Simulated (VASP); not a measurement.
# How Al expands on heating

Aluminum (Al, space group Fm3̄m, No. 225); a = 4.011 Å. Computed with PBEsol phonons from VASP in the quasi-harmonic approximation.

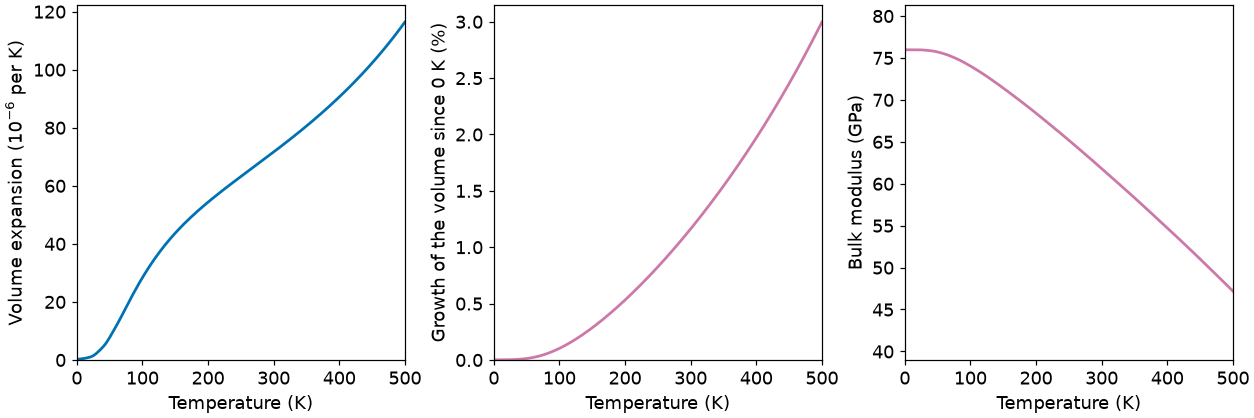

At 300 K the volume grows by 71.6 × 10⁻⁶ per kelvin, which is 23.9 × 10⁻⁶ for a length. From 0 to 500 K the volume grows by 3.00 % in all. The bulk modulus falls from 76 GPa near 0 K to 47 GPa at 500 K. These are quasi-harmonic values: phonons at several volumes, no other anharmonic effects.

Wall times in the study that this comes from, which may hold more runs than are used here (VASP, PBEsol, Al, cutoff 400 eV), all on 16 MPI ranks of Intel Xeon 6975P-C (Granite Rapids), shared host:

| run | atoms | k-mesh | supercell | runs | wall time |
| --- | --- | --- | --- | --- | --- |
| cell relaxation | 1 | 14×14×14 | – | 8 | 1.2 to 2 s each |
| finite displacements | 64 in the unit cell | 4×4×4 | 4×4×4 | 6 | 5.4 to 7.3 min each |
